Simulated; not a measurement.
# Infrared lines of TlBr

TlBr (space group Pm3̄m, No. 221); a = 3.840 Å. Zone-centre modes computed with LDA by linear response, at the computed lattice constants. Each line is drawn with a width of 4 cm⁻¹, chosen for the plot; the lines are those of transverse modes, and the longitudinal ones of polar modes lie higher.

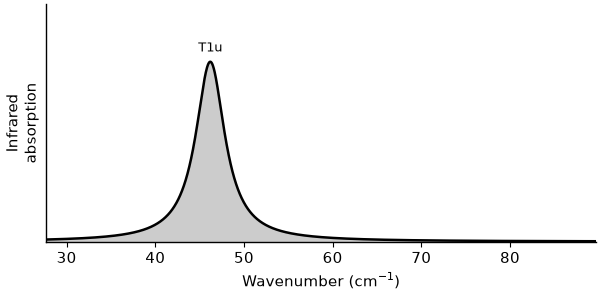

With two atoms in the primitive cell there are 3 optical modes. The two transverse ones lie at 46.2 cm⁻¹; the longitudinal one is lifted by its electric field. So soft a polar mode, at 46 cm⁻¹, depends strongly on volume and functional: the crystal is close to becoming ferroelectric. The vibrations raise the dielectric constant from 7.19 (electrons alone) to 42.7. By the Lyddane–Sachs–Teller relation the longitudinal partner of the single infrared mode then lies at 113 cm⁻¹.

The lowest polar modes of TlBr at the zone centre depend strongly on volume, functional and k-points, so their values here are no measure of the real ones.

Run time: 5.5 s on 4 threads of Arm Neoverse V2, shared host (DFPT phonons, LDA, TlBr, 2 atoms, k-mesh 6×6×6, cutoff 420 eV).
